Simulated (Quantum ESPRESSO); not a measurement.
# Neighbours in NbC, shell by shell

Niobocarbide (NbC), cubic, space group Fm3̄m (No. 225); a = 4.447 Å. Cell and atoms were relaxed with PBEsol in Quantum ESPRESSO.

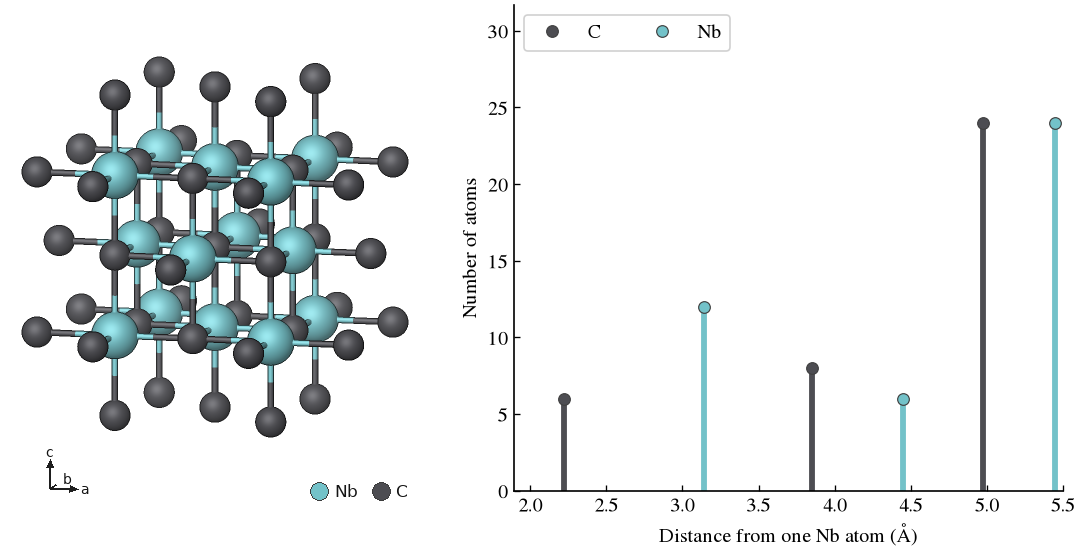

Counting outward from one Nb, the atoms come in shells: 6 C at 2.22 Å, 12 Nb at 3.14 Å, 8 C at 3.85 Å and 6 Nb at 4.45 Å. A pair distribution function has its peaks at these distances, each broadened by the atoms' motion. The nearest other Nb atoms lie 3.14 Å away, 1.41 times as far as the first shell.

| distance (Å) | element | atoms |
| --- | --- | --- |
| 2.224 | C | 6 |
| 3.145 | Nb | 12 |
| 3.851 | C | 8 |
| 4.447 | Nb | 6 |
| 4.972 | C | 24 |
| 5.447 | Nb | 24 |

The run (Quantum ESPRESSO's pw.x, cell relaxation, PBEsol, NbC, 2 atoms, k-mesh 12×12×12, cutoff 612.3 eV) took 8.5 s on 4 MPI ranks of Intel Xeon 6975P-C (Granite Rapids), shared host.

[This study's Quantum ESPRESSO runs used version 7.5.]
